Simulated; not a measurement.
# Formation energy of Bi_Si in SiO₂

Bi on a Si site (Bi_Si) in SiO₂ (P3₁21), in a supercell of 72 atoms. The total energies were computed with r²SCAN. Formation energies are given with chemical potentials of the pure elements. For Si that is the Si-rich limit. Other conditions shift all charge states alike, by an amount that depends on the compounds of Bi too. The solid line is the lowest formation energy, dotted lines continue each charge state, and the slope is the charge.

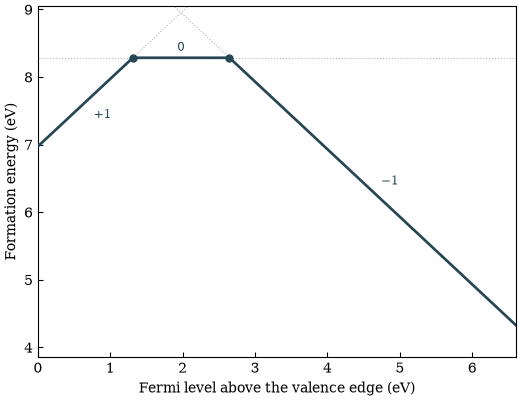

As the Fermi level rises through the gap, the lowest state goes +1 → 0 → −1. The transition levels are ε(+1/0) = 1.31 eV and ε(0/−1) = 2.65 eV above the valence edge.

Charge states from +1 to −1 were run. Charged states carry corrections for the periodic images and the potential's zero, of up to 0.74 eV. The gap is 6.60 eV in r²SCAN, as a rule still less than the measured one. The chemical potential of Bi is that of the pure element; where a compound with the host's elements holds it more firmly, the true limit is lower, which raises all these energies alike and leaves the levels alone.

Measured cost of this study's runs, whether or not they are used above, all on 4 threads of Arm Neoverse V2, shared host:

| run | level | formula | atoms | charge | k-mesh | cutoff | runs | wall time |
| --- | --- | --- | --- | --- | --- | --- | --- | --- |
| relaxation of atoms | r2SCAN | Si23BiO48 | 72 | -1 | 1×1×1 | 500 eV | 1 | 5 min |
| relaxation of atoms | r2SCAN, spin-polarised | Si23BiO48 | 72 | 0 | 1×1×1 | 500 eV | 1 | 6.6 min |
| relaxation of atoms | r2SCAN | Si23BiO48 | 72 | +1 | 1×1×1 | 500 eV | 1 | 2.6 min |
| relaxation of atoms | r2SCAN, spin-polarised | Si23BiO48 | 72 | +1 | 1×1×1 | 500 eV | 1 | 15 min |
| relaxation of atoms and bands | r2SCAN | SiO2 | 9 | 0 | 2×2×2 | 500 eV | 1 | 76 s |
| SCF, from a saved state | r2SCAN | Si23BiO48 | 72 | -1 | 2×2×2 | 500 eV | 1 | 1.8 min |
| SCF, from a saved state | r2SCAN, spin-polarised | Si23BiO48 | 72 | 0 | 2×2×2 | 500 eV | 3 | 4.7 to 4.8 min each |
| SCF and fields at the nuclei, from a saved state | r2SCAN, spin-polarised | Si23BiO48 | 72 | 0 | 2×2×2 | 500 eV | 1 | 4.4 min |
| SCF, from a saved state | r2SCAN | Si23BiO48 | 72 | +1 | 2×2×2 | 500 eV | 1 | 1.9 min |
| SCF and fields at the nuclei, from a saved state | r2SCAN, spin-polarised | Si23BiO48 | 72 | +1 | 2×2×2 | 500 eV | 1 | 7.1 min |
| SCF and bands | r2SCAN | SiO2 | 9 | 0 | 4×4×4 | 500 eV | 1 | 44 s |
| place-levels (post-processing) | r2SCAN | Si23BiO48 | 72 | 0 | – | – | 1 | 0.4 s |

Each time is that of one step. Some steps read the files of earlier runs, which need not all be listed here.
